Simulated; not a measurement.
# An interface of Al on Si, part 2 of 3

Aim: for Si, strain Al to the base's plane, then build the interface, and read its line-up and energy.

DFT PBE, scalar-relativistic, plane waves, PAW. Earlier steps stand in the parts before.

### Step 5. The interface cell

15 atoms of Al (100) lie on 18 atoms of Si (111), repeated as a superlattice. The planes that meet are Si and Al at one interface, Si and Al at the other. The film is shifted by (0, 0) of the plane's vectors.

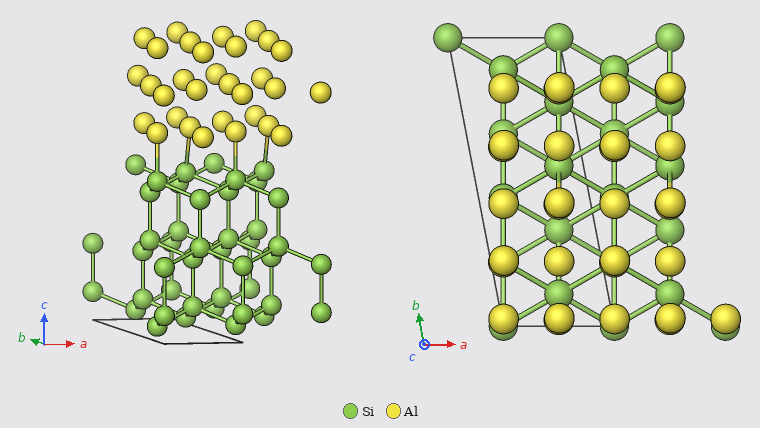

The stack as built, seen from the side (left, normal up) and from above (right); silicon green, aluminium yellow. 2×1 surface cells are drawn, with atoms on the cell's edges repeated; the outline under the slab is one cell, and the vacuum is left out.

### Step 6. The interface relaxed

File input.yaml:

```yaml
crystal:
  lattice:
    - [3.8677061084, 0.0, 0.0]
    - [-1.9338530542, 10.0485952327, 0.0]
    - [0.0, 0.0, 16.0040587521]
  atoms:
    - { symbol: Si, position: [-0.2222222222, 0.5555555556, 0.0312420748] }
    - { symbol: Si, position: [0.1111111111, 0.2222222222, 0.0312420748] }
    - { symbol: Si, position: [-0.5555555556, 0.8888888889, 0.0312420748] }
    - { symbol: Si, position: [-0.6666666667, 0.6666666667, 0.0805728236] }
    - { symbol: Si, position: [-0.3333333333, 0.3333333333, 0.0805728236] }
    - { symbol: Si, position: [0.0, 1.0, 0.0805728236] }
    - { symbol: Si, position: [-0.6666666667, 0.6666666667, 0.2285650703] }
    - { symbol: Si, position: [-0.3333333333, 0.3333333333, 0.2285650703] }
    - { symbol: Si, position: [-1.0, 1.0, 0.2285650703] }
    - { symbol: Si, position: [-1.1111111111, 0.7777777778, 0.2778958192] }
    - { symbol: Si, position: [-0.7777777778, 0.4444444444, 0.2778958192] }
    - { symbol: Si, position: [-0.4444444444, 1.1111111111, 0.2778958192] }
    - { symbol: Si, position: [-1.1111111111, 0.7777777778, 0.4258880658] }
    - { symbol: Si, position: [-0.7777777778, 0.4444444444, 0.4258880658] }
    - { symbol: Si, position: [-1.4444444444, 1.1111111111, 0.4258880658] }
    - { symbol: Si, position: [-1.5555555556, 0.8888888889, 0.4752188147] }
    - { symbol: Si, position: [-1.2222222222, 0.5555555556, 0.4752188147] }
    - { symbol: Si, position: [-0.8888888889, 1.2222222222, 0.4752188147] }
    - { symbol: Al, position: [-0.8888888889, 1.2222222222, 0.6233062491] }
    - { symbol: Al, position: [-1.0888888889, 0.8222222222, 0.6233062491] }
    - { symbol: Al, position: [-0.4888888889, 1.0222222222, 0.6233062491] }
    - { symbol: Al, position: [-1.2888888889, 0.4222222222, 0.6233062491] }
    - { symbol: Al, position: [-0.6888888889, 0.6222222222, 0.6233062491] }
    - { symbol: Al, position: [-1.3849449078, 1.2249310738, 0.7532304447] }
    - { symbol: Al, position: [-1.5849449078, 0.8249310738, 0.7532304447] }
    - { symbol: Al, position: [-0.9849449078, 1.0249310738, 0.7532304447] }
    - { symbol: Al, position: [-1.7849449078, 0.4249310738, 0.7532304447] }
    - { symbol: Al, position: [-1.1849449078, 0.6249310738, 0.7532304447] }
    - { symbol: Al, position: [-1.8810009268, 1.2276399255, 0.8831546404] }
    - { symbol: Al, position: [-2.0810009268, 0.8276399255, 0.8831546404] }
    - { symbol: Al, position: [-1.4810009268, 1.0276399255, 0.8831546404] }
    - { symbol: Al, position: [-2.2810009268, 0.4276399255, 0.8831546404] }
    - { symbol: Al, position: [-1.6810009268, 0.6276399255, 0.8831546404] }
basis:
  ecutwfc: 420
kpoints:
  mp_grid: { grid: [9, 4, 2] }
hamiltonian:
  xc: pbe
scf:
  occupations: { method: gaussian, width: 0.1 }
output:
  forces: true
  stress: true
  eigenvalues: true
  populations: true
  write_density: true
  write_potential: true
  elf: true
  volumetric_format: npy
relax:
  adjacent_minimum: "off"
  f_tol: 0.02
  max_steps: 70
  cell: { fix: [a, b, gamma, alpha, beta], stress_tol: 0.15 }
```

Run with:

```
$ dft run input.yaml --threads 4 --pin off --max-ram 10240MiB --backend cpu --events-out ev --progress --plain --runs-dir out
```

Output:

```text
Warning: RAYON_NUM_THREADS=4 ignored (pool sized by the plan → 4); use --threads N
Engine: dft, x86_64-unknown-linux-gnu
Pseudopotentials: kind: paw
Pseudopotential: Si, paw, valence charge 4, recommended cutoff 420 eV (normal), Si.paw
Pseudopotential: Al, paw, valence charge 3, recommended cutoff 420 eV (normal), Al.paw
Functional definition: PBE
  parameter kappa = 0.804
  parameter beta = 0.06672455060314922
  exchange = pbe_x(kappa = kappa, mu = beta*pi^2/3)
  correlation = pbe_c(beta = beta)
Crystal: 33 atoms, lattice volume = 621.998 Å³
Basis set: ecut = 420 eV, 12187 PW (Γ), exchange–correlation on 54×144×216 points (8 copies of the dense FFT grid, shifted against one another)
Bands: 92, of which v1, the nominal top of the filled ones, is band 59 counted from 1 (58 counted from 0)
Symmetry: 1 space group operations
Space group: P1 (ITA 1), of the structure as read, at distance tolerance 8.5e-5 Å
k-points: 38 of 72 (time reversal used)
Non-local potential: Si, projectors of the file, l = 0: 2, l = 1: 2, l = 2: 2
Non-local potential: Al, projectors of the file, l = 0: 2, l = 1: 2, l = 2: 1
PAW form: soft (Blöchl's): semilocal exchange-correlation on the pseudo side does not see the compensation charge
PAW one-centre angular grid: Si, 110 points (default); XC on 64 Gauss nodes
PAW one-centre angular grid: Al, 110 points (default); XC on 64 Gauss nodes
Initial density: superposition of atomic densities (neutral atoms: chi_scale 0, normalization atom), corrected by the library's trained network
Initial wavefunctions: pseudopotential atomic-orbital guess
Functional: x = pbe(κ = 0.804, μ = 0.2195149727645171), c = pbe(β = 0.06672455060314922)
SCF iter   1: F=—  HF=-19503.231949 eV  |F-HF|=—  |Δ(HF+E_count)|=         —  Δρ=2.81e-3  dr2=8.44e-1  ethr=1.77e-3  ⟨swp⟩=7.1  Hψ=17913  notcnv=0  defer=110
preconditioner: auto → Kerker (q_TF=auto, 2.065 Å⁻¹)  [metal: Δε(μ)=0.002 eV  Ē_g=7.212 eV  σ=0.100 eV  W_gap=0.01  n_scr=108 (ndim 8)  ℏωp=16.1 eV  f_vac=0.000  D(μ)=10.60/eV (n_scr^D=52)]
SCF iter   2: F=—  HF=-19503.199111 eV  |F-HF|=—  |Δ(HF+E_count)|=   3.28e-2  Δρ=1.63e-3  dr2=3.18e-1  ethr=7.21e-4  ⟨swp⟩=1.0  Hψ=4028  notcnv=0  defer=130
SCF iter   3: F=—  HF=-19503.177208 eV  |F-HF|=—  |Δ(HF+E_count)|=   2.19e-2  Δρ=3.55e-4  dr2=1.49e-2  ethr=2.72e-4  ⟨swp⟩=1.9  Hψ=2624  notcnv=0  defer=130
SCF iter   4: F=—  HF=-19503.176083 eV  |F-HF|=—  |Δ(HF+E_count)|=   1.12e-3  Δρ=1.43e-4  dr2=7.31e-4  ethr=1.27e-5  ⟨swp⟩=2.0  Hψ=2877  notcnv=0  defer=130
SCF iter   5: F=—  HF=-19503.176016 eV  |F-HF|=—  |Δ(HF+E_count)|=   6.70e-5  Δρ=4.36e-5  dr2=1.61e-4  ethr=6.25e-7  ⟨swp⟩=2.4  Hψ=4010  notcnv=0  defer=130
SCF iter   6: F=—  HF=-19503.176003 eV  |F-HF|=—  |Δ(HF+E_count)|=   1.25e-5  Δρ=1.74e-5  dr2=1.70e-5  ethr=1.38e-7  ⟨swp⟩=2.4  Hψ=3549  notcnv=0  defer=130
SCF iter   7: F=—  HF=-19503.175890 eV  |F-HF|=—  |Δ(HF+E_count)|=   1.14e-4  Δρ=6.38e-6  dr2=9.76e-7  ethr=1.45e-8  ⟨swp⟩=2.9  Hψ=5946  notcnv=0  defer=148
SCF iter   8: F=-19503.175890 eV  HF=-19503.175890 eV  |F-HF|=2.61e-9  |Δ(HF+E_count)|=   7.89e-9  Δρ=1.80e-6  dr2=5.61e-8  ethr=8.55e-11  ⟨swp⟩=19.0  Hψ=29649  notcnv=0
SCF 1 converged in 8 iterations: F = -19503.175890 eV  dr2 = 5.61e-8
relax step   1: F+E_penalty+E_count = -19503.17588985 eV  Δ(F+E_penalty+E_count) = +0.000e0 eV  max|allowed force component| = 9.031e-1 eV/Å  Δτ_max = 0.0000 Å  P = +0.218 GPa  Ω = 621.998 Å³  fix = [a, b, alpha, beta, gamma]  reactions: a +0.054, b -0.537 GPa; alpha +0.092, beta +0.107, gamma -0.075 GPa/rad  (8 SCF iters, dr2 threshold 1.00e-7 eV, accepted)
[... from here on, the SCF cycles and remarks between the steps are left out, and one step in 2 is shown ...]
relax step   2: F+E_penalty+E_count = -19503.46534656 eV  Δ(F+E_penalty+E_count) = -2.895e-1 eV  max|allowed force component| = 2.405e-1 eV/Å  Δτ_max = 0.1243 Å  P = -0.118 GPa  Ω = 621.215 Å³  energy of the carried Pulay correction = +1.905e-4 eV  fix = [a, b, alpha, beta, gamma]  reactions: a -0.085, b -0.659 GPa; alpha -0.082, beta +0.046, gamma -0.029 GPa/rad  (6 SCF iters, dr2 threshold 3.30e-6 eV, accepted)
relax step   4: F+E_penalty+E_count = -19503.48447813 eV  Δ(F+E_penalty+E_count) = -3.514e-4 eV  max|allowed force component| = 6.825e-2 eV/Å  Δτ_max = 0.0547 Å  P = -0.321 GPa  Ω = 622.652 Å³  energy of the carried Pulay correction = -1.591e-4 eV  fix = [a, b, alpha, beta, gamma]  reactions: a -0.214, b -0.784 GPa; alpha -0.023, beta +0.025, gamma -0.005 GPa/rad  (6 SCF iters, dr2 threshold 1.49e-7 eV, accepted)
relax step   6: F+E_penalty+E_count = -19503.58984756 eV  Δ(F+E_penalty+E_count) = -3.680e-2 eV  max|allowed force component| = 3.229e-1 eV/Å  Δτ_max = 0.1952 Å  P = -0.311 GPa  Ω = 622.808 Å³  energy of the carried Pulay correction = -1.967e-4 eV  fix = [a, b, alpha, beta, gamma]  reactions: a +0.287, b -0.963 GPa; alpha +0.084, beta -0.011, gamma +0.055 GPa/rad  (7 SCF iters, dr2 threshold 1.77e-6 eV, accepted)
relax step   8: F+E_penalty+E_count = -19503.71911646 eV  Δ(F+E_penalty+E_count) = -9.452e-3 eV  max|allowed force component| = 3.930e-2 eV/Å  Δτ_max = 0.0589 Å  P = -0.046 GPa  Ω = 618.605 Å³  energy of the carried Pulay correction = +8.273e-4 eV  fix = [a, b, alpha, beta, gamma]  reactions: a +0.514, b -0.676 GPa; alpha +0.000, beta +0.015, gamma +0.020 GPa/rad  (7 SCF iters, dr2 threshold 9.96e-8 eV, accepted)
relax step  10: F+E_penalty+E_count = -19503.72128381 eV  Δ(F+E_penalty+E_count) = -1.907e-3 eV  max|allowed force component| = 2.126e-2 eV/Å  Δτ_max = 0.0110 Å  P = -0.064 GPa  Ω = 618.612 Å³  energy of the carried Pulay correction = +8.256e-4 eV  fix = [a, b, alpha, beta, gamma]  reactions: a +0.488, b -0.715 GPa; alpha +0.021, beta +0.022, gamma +0.021 GPa/rad  (6 SCF iters, dr2 threshold 1.54e-7 eV, accepted)
relax step  12: F+E_penalty+E_count = -19503.72074882 eV  Δ(F+E_penalty+E_count) = +7.201e-4 eV  max|allowed force component| = 2.614e-3 eV/Å  Δτ_max = 0.0000 Å  P = -0.085 GPa  Ω = 618.802 Å³  fix = [a, b, alpha, beta, gamma]  reactions: a +0.478, b -0.728 GPa; alpha +0.026, beta +0.022, gamma +0.022 GPa/rad  stress off target by 5.27e-3 GPa on what of the cell is left free  SCF on the basis re-selected at this cell (its energy is not comparable with the rows above)  (4 SCF iters)
[... 1 line left out ...]
SCF converged after 4 iterations
Free energy (F): -19503.720749 eV
Harris-Foulkes:  -19503.720749 eV  (|F-HF|=9.02e-10)
Internal energy: -19503.676568 eV  (E = F + TS)
E sigma→0 (E₀):  -19503.698658 eV
Entropy (-TS):   -0.044181 eV (-1.339 meV/atom)
Fermi energy:    6.899782 eV
--- Per-component energies (eV) ---
  E_band       = 233.171696
  E_kinetic    = 1055.384156
  E_local      = -378.857133  (includes V_loc(G=0)·N_el)
  E_nonlocal   = 621.384039
  E_hartree    = 150.887819
  E_xc         = -1583.684664
  E_vxc        = -1268.188829  (∫ρ·V_xc dr)
  E_paw        = -16238.792463  (= ΣΔE_a)
  E_vpaw       = -98.326161  (= ΣTr[D̂ρ^β])
  E_aug_tail   = 0.000085  (compensation charges beyond the density's cutoff)
  E_ewald      = -3129.998406
  E_smearing   = -0.044181  (= −TS)
  E_closure    = 0.000000  (closes the sum)
  Σ components = -19503.720749   (vs F -19503.720749, Δ=0.00e0)
--- Forces (eV/Å), atoms counted from 1 ---
  atom   1  Si     0.00092503     0.00002839     0.00072331
  atom   2  Si     0.00022789    -0.00012795     0.00008921
  atom   3  Si     0.00032788     0.00065879     0.00103803
  atom   4  Si     0.00059636    -0.00087568    -0.00150122
  atom   5  Si    -0.00019907     0.00043569    -0.00051632
  atom   6  Si    -0.00032220     0.00012508    -0.00105469
  atom   7  Si     0.00002259     0.00052168     0.00135236
  atom   8  Si    -0.00015417     0.00050471     0.00017632
  atom   9  Si    -0.00039016     0.00024170     0.00092988
  atom  10  Si     0.00007547    -0.00032688    -0.00118715
  atom  11  Si    -0.00030694    -0.00010093    -0.00098156
  atom  12  Si     0.00000860    -0.00039771    -0.00022252
  atom  13  Si     0.00053565     0.00091549     0.00160071
  atom  14  Si    -0.00084534     0.00016722     0.00126479
  atom  15  Si    -0.00019644    -0.00025106     0.00077873
  atom  16  Si     0.00117608     0.00007461    -0.00061839
  atom  17  Si     0.00072609    -0.00054592    -0.00089986
  atom  18  Si     0.00008812     0.00054151    -0.00014158
  atom  19  Al     0.00029821    -0.00088198     0.00039863
  atom  20  Al     0.00005449    -0.00073585    -0.00064428
  atom  21  Al    -0.00074026     0.00128203    -0.00060799
  atom  22  Al    -0.00071348     0.00051052    -0.00261437
  atom  23  Al     0.00170175     0.00064106    -0.00000864
  atom  24  Al     0.00011240    -0.00010687     0.00004545
  atom  25  Al    -0.00202625     0.00172269    -0.00118105
  atom  26  Al     0.00052520     0.00033490     0.00002463
  atom  27  Al     0.00045095    -0.00053782     0.00038008
  atom  28  Al    -0.00212027    -0.00186193     0.00099471
  atom  29  Al     0.00033415     0.00055811    -0.00037732
  atom  30  Al     0.00167454    -0.00076619     0.00007089
  atom  31  Al    -0.00104980    -0.00058587     0.00208932
  atom  32  Al    -0.00072433    -0.00158645     0.00033449
  atom  33  Al    -0.00007297     0.00042367     0.00026591
  max |Σ_I F_I| component: 1.25e-6 eV/Å
--- Stress (GPa, compression-positive) ---
        0.455665       0.113504      -0.017312
        0.113504      -0.705714      -0.025904
       -0.017312      -0.025904      -0.005274
  P = ⅓ Tr σ = -0.0851 GPa (-0.851 kbar)
--- Band table (eV; the first three rows and the last of 38) ---
[... 4 lines left out ...]
--- Relaxed structure (11 steps of the walk, 11 accepted, 1 SCFs on fresh bases) ---
  F+E_penalty+E_count = -19503.72074882 eV   max|allowed force component| = 2.614e-3 eV/Å   (the final SCF, on the basis selected at the relaxed cell)
  cell:  # Å, volume = 618.8021 Å³
    - [3.8677061084, -1.3038977257053032e-112, -1.723290840397736e-114]
    - [-1.9338530542, 10.0485952327, 1.1524143774178542e-113]
    - [-7.130750652636934e-114, 1.6981801550325696e-113, 15.92182861058608]
  atoms:
    - { symbol: Si, position: [-0.3237157288990301, 0.556988728692758, 0.025498656317785234] }
    - { symbol: Si, position: [-0.005725074250272327, 0.22347384686694788, 0.026421931191964995] }
    - { symbol: Si, position: [-0.6627518806644066, 0.8923989912694231, 0.02654621824537137] }
    - { symbol: Si, position: [-0.7699374098138536, 0.6689214479333966, 0.07848930894046624] }
    - { symbol: Si, position: [-0.4497862765801264, 0.33462086834686944, 0.07893909058888927] }
    - { symbol: Si, position: [-0.1054644607358114, 1.0022987984757894, 0.08052084388877392] }
    - { symbol: Si, position: [-0.775479228645954, 0.6688601896611589, 0.22816633627328115] }
    - { symbol: Si, position: [-0.4410127067304265, 0.33499003481068584, 0.22824435659274703] }
    - { symbol: Si, position: [-1.1085133738930655, 1.001629314274303, 0.22964464911060697] }
    - { symbol: Si, position: [-1.2202670877987805, 0.7792183296968428, 0.27825611901727354] }
    - { symbol: Si, position: [-0.8860610458532692, 0.44648430768732744, 0.2768270085261556] }
    - { symbol: Si, position: [-0.5518976391888128, 1.1130939080923072, 0.27826367810455355] }
    - { symbol: Si, position: [-1.2159922495770261, 0.7790953458716624, 0.4279184626684495] }
    - { symbol: Si, position: [-0.8836053033602116, 0.4459106608999099, 0.42591911733979987] }
    - { symbol: Si, position: [-1.5605948779370702, 1.1136086486445465, 0.42761122737427876] }
    - { symbol: Si, position: [-1.6577602763716768, 0.8911010487204852, 0.4809024830192386] }
    - { symbol: Si, position: [-1.3309156398054651, 0.5556871621299772, 0.4799599022747906] }
    - { symbol: Si, position: [-1.0053639826899436, 1.2247962339135712, 0.4800406035606215] }
    - { symbol: Al, position: [-0.7496885694457932, 1.2227259449371959, 0.6265648188528963] }
    - { symbol: Al, position: [-0.9513445895696713, 0.8236913318752035, 0.6251044878786004] }
    - { symbol: Al, position: [-0.3568161473619509, 1.0214478629093373, 0.6221406105271539] }
    - { symbol: Al, position: [-1.1590015681950814, 0.42376439139307376, 0.6208096422466216] }
    - { symbol: Al, position: [-0.5563237186017255, 0.6227339012737538, 0.6250381785394529] }
    - { symbol: Al, position: [-1.2359658415892285, 1.2228852667991257, 0.7532728379471362] }
    - { symbol: Al, position: [-1.4644749335904317, 0.8248820566439857, 0.7535681443262808] }
    - { symbol: Al, position: [-0.8528719636436085, 1.0217298418254368, 0.753802167549645] }
    - { symbol: Al, position: [-1.6521285026975334, 0.423483480857582, 0.752592534224316] }
    - { symbol: Al, position: [-1.0676620503483019, 0.6205749470850518, 0.752919907470755] }
    - { symbol: Al, position: [-1.749604354099045, 1.2224437436572109, 0.8799686317610959] }
    - { symbol: Al, position: [-1.9549484680979725, 0.8228104894915743, 0.8815096668178003] }
    - { symbol: Al, position: [-1.3601746238384682, 1.0218306074134282, 0.885648247604269] }
    - { symbol: Al, position: [-2.154960905220981, 0.42409677019863706, 0.8843321059753422] }
    - { symbol: Al, position: [-1.553363138404998, 0.6216876051514463, 0.8811627014435864] }
--- Löwdin populations: 33 sites ---
  site symbol       q [e]
     0     Si      4.0322
     1     Si      4.0274
     2     Si      4.0359
     3     Si      3.9279
     4     Si      3.9314
     5     Si      3.9320
     6     Si      3.9587
     7     Si      3.9580
     8     Si      3.9578
     9     Si      3.9586
    10     Si      3.9576
    11     Si      3.9582
    12     Si      3.9275
    13     Si      3.9325
    14     Si      3.9311
    15     Si      4.0320
    16     Si      4.0364
    17     Si      4.0273
    18     Al      3.0035
    19     Al      2.9595
    20     Al      2.9154
    21     Al      2.9004
    22     Al      2.9698
    23     Al      2.9688
    24     Al      2.9350
    25     Al      2.8891
    26     Al      2.8891
    27     Al      2.9372
    28     Al      3.0028
    29     Al      2.9688
    30     Al      2.9026
    31     Al      2.9137
    32     Al      2.9605
  spilling = 0.011637 (of n_electrons = 117.000000)
```

Run time: 12 min. Hardware: 4 threads of AMD EPYC 7R43 (Zen 3), shared host; peak memory 2.6 GiB.

Relaxation path:

```csv
step,energy from step 1 (eV/cell),largest force component (eV/Å),pressure (GPa),volume (Å³)
1,0.0000,0.9031,0.22,622.00
2,-0.2895,0.2405,-0.12,621.21
3,-0.3082,0.0488,-0.34,622.72
4,-0.3086,0.0683,-0.32,622.65
5,-0.3772,0.1683,-0.34,622.26
6,-0.4140,0.3229,-0.31,622.81
7,-0.5338,0.0399,-0.11,619.65
8,-0.5432,0.0393,-0.05,618.60
9,-0.5435,0.0497,-0.12,619.14
10,-0.5454,0.0213,-0.06,618.61
11,-0.5456,0.0026,-0.08,618.80
12,-0.5449,0.0026,-0.09,618.80
```

Step 1 is the start. Step 12 repeats the geometry before it on a plane-wave basis chosen anew for that cell, so its energy need not be comparable with the rows above.

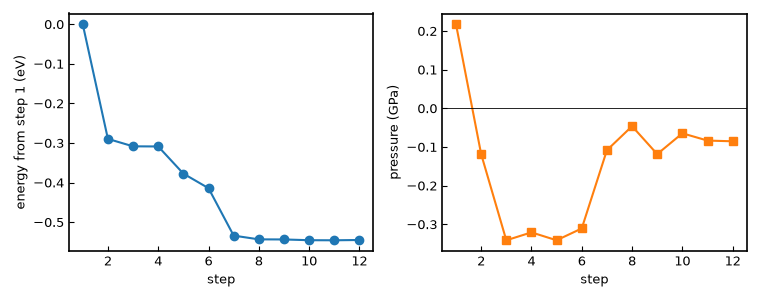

Energy and pressure along the relaxation.

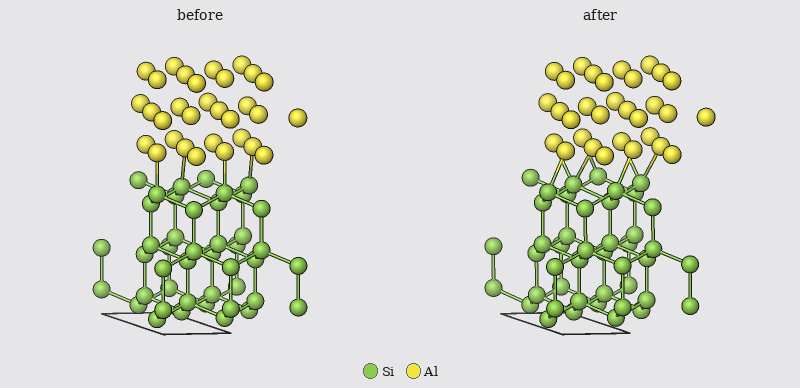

Before and after, at one scale.

|  | before | after | change |
| --- | --- | --- | --- |
| a (Å) | 3.868 | 3.868 | 0.0 % |
| b (Å) | 10.233 | 10.233 | 0.0 % |
| c (Å) | 16.004 | 15.922 | -0.5 % |
| volume (Å³/atom) | 18.85 | 18.75 | -0.5 % |
| shortest distance (Å) | 2.368 | 2.362 | -0.3 % |
| space group (0.01 Å) | P1 | P1 | same |

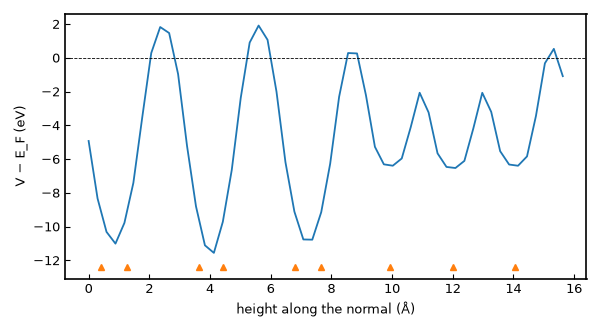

Plane-averaged electrostatic potential energy of an electron across the stack, counted from the Fermi level; triangles mark the atomic planes.

By site:

```
atom  Löwdin electrons
 Si1              4.03
 Si2              4.03
 Si3              4.04
 Si4              3.93
 Si5              3.93
 Si6              3.93
 Si7              3.96
 Si8              3.96
 Si9              3.96
Si10              3.96
Si11              3.96
Si12              3.96
Si13              3.93
Si14              3.93
Si15              3.93
Si16              4.03
Si17              4.04
Si18              4.03
Al19              3.00
Al20              2.96
Al21              2.92
Al22              2.90
Al23              2.97
Al24              2.97
Al25              2.94
Al26              2.89
Al27              2.89
Al28              2.94
Al29              3.00
Al30              2.97
Al31              2.90
Al32              2.91
Al33              2.96
```

The Löwdin counts miss 1.36 of the 117 electrons, which the atomic orbitals do not span, so they are no charges.

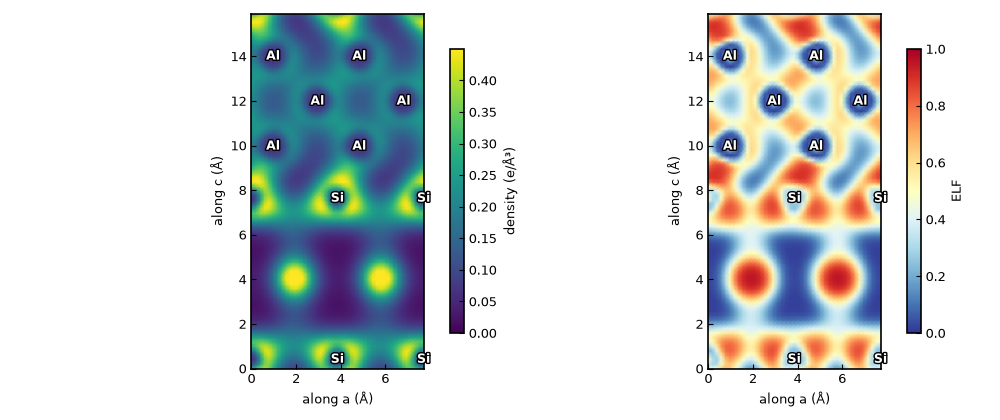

Density (left) and ELF (right) in a lattice plane of the grid's cell (edges 3.87 and 15.92 Å, at 0.222 of the third edge), which holds Si and Al. Only atoms in the plane are labelled; the density scale stops at 0.45 e/Å³. Both are smooth fields of the valence electrons: close to the nuclei they are not physical.

The highest ELF values outside the cores: 0.95 on the Si–Si line, 1.1 Å from Si; 0.90 on the Si–Al line, 1.1 Å from Si; 0.84 on the Al–Al line, 1.1 Å from Al.

The plane's vectors are held, so a pressure remains.

### Step 7. What the interface gives

Each bulk's band edges, known against its own mean potential, are placed by the mean potential in the middle of its layer.

```csv
quantity,value
distance across the interface (one of the two),2.23 Å
slope of the mean potential in base and film,"0.000, 0.000 eV/Å"
"barrier for holes, Fermi level over the valence top",0.25 eV
"barrier for electrons, conduction bottom over the Fermi level",0.36 eV
"excess energy, both interfaces",1.35 J/m²
```

### Step 8. The interface cell

15 atoms of Al (100) lie on 18 atoms of Si (111), repeated as a superlattice. The planes that meet are Si and Al at one interface, Si and Al at the other. The film is shifted by (0.5, 0.5) of the plane's vectors.

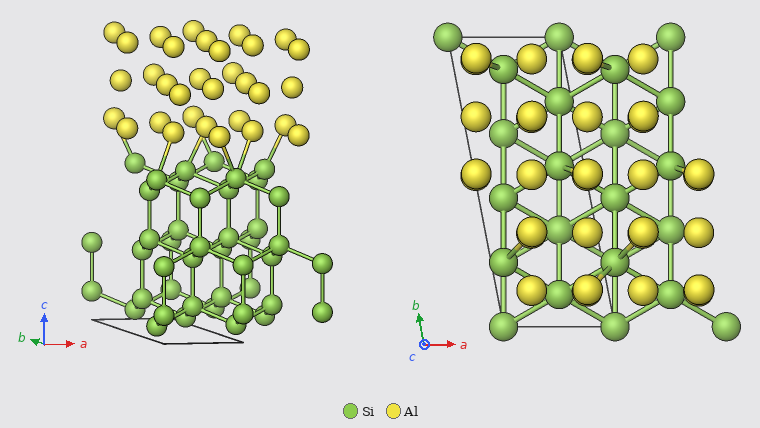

The stack as built, seen from the side (left, normal up) and from above (right); silicon green, aluminium yellow. 2×1 surface cells are drawn, with atoms on the cell's edges repeated; the outline under the slab is one cell, and the vacuum is left out.

[end of part 2 of 3]
